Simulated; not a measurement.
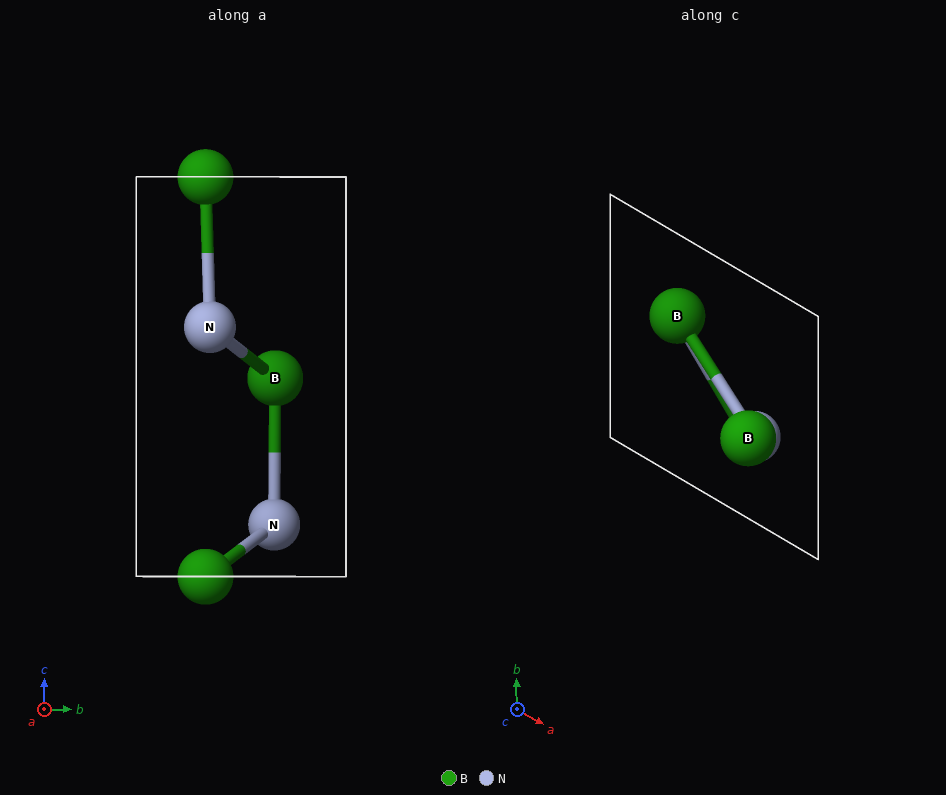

We look at a ball-and-stick model of the crystal along the a axis and along the c axis. Thin lines show the simulation cell, with boundary atoms drawn in all their periodic places.

The calculation's input:
```yaml
crystal:
  lattice:
    - [2.5405921273, -0.0148693781, 0.0264842453]
    - [-1.2831733228, 2.2142032872, -0.0141530453]
    - [0.0437970527, -0.0017394349, 4.2068668607]
  atoms:
    - { symbol: B, position: [0.6631561902, 0.3294829753, 0.9994294479] }
    - { symbol: B, position: [0.3228705514, 0.6623460809, 0.4962657964] }
    - { symbol: "N", position: [0.6941654392, 0.3508599731, 0.6242519274] }
    - { symbol: "N", position: [0.3198078192, 0.6573109707, 0.1300528284] }
basis:
  ecutwfc: 420
kpoints:
  mp_grid: { grid: [12, 12, 6] }
hamiltonian:
  xc: pbe
scf:
  occupations: { method: gaussian, width: 0.05 }
output:
  forces: true
  stress: true
  eigenvalues: true
```
Run as:
```sh
dft run input.yaml --threads 1 --pin off --max-ram 2560MiB --backend cpu --events-out ev --progress --plain --runs-dir out
```

Run with DFT PBE, scalar-relativistic, plane waves, PAW and these settings: a kinetic-energy cutoff of 420 eV, a 12×12×6 sampling of the Brillouin zone, Gaussian smearing of 0.05 eV, no spin polarisation.

Q: Is it conducting or gapped at this level?

A: An insulator at this level, with a gap of 4.68 eV on the k-mesh (the true edges may lie between mesh points, so the gap can be somewhat smaller).

Q: Would the cell expand or shrink if it could?

A: The computed pressure is 6.6 GPa (compressed: it would expand). The stress isn't hydrostatic: its largest component is 10.5 GPa.

The structure comes from a structure listed in the Materials Project. The cell was then strained or its atoms displaced on purpose. An electronic-structure calculation with the program was run on it.

At this level of theory the run's own cell isn't at rest (compressed, at 7 GPa and forces up to 2.5 eV/Å), so its distances can differ from those at equilibrium, the more so the softer the solid.

Run time: the PBE single point behind this (4 atoms in its input) took 14 s of wall time on one thread of Arm Neoverse V1, with a peak memory of 0.39 GiB. The host was shared, so the time is rough. The program was a development build.
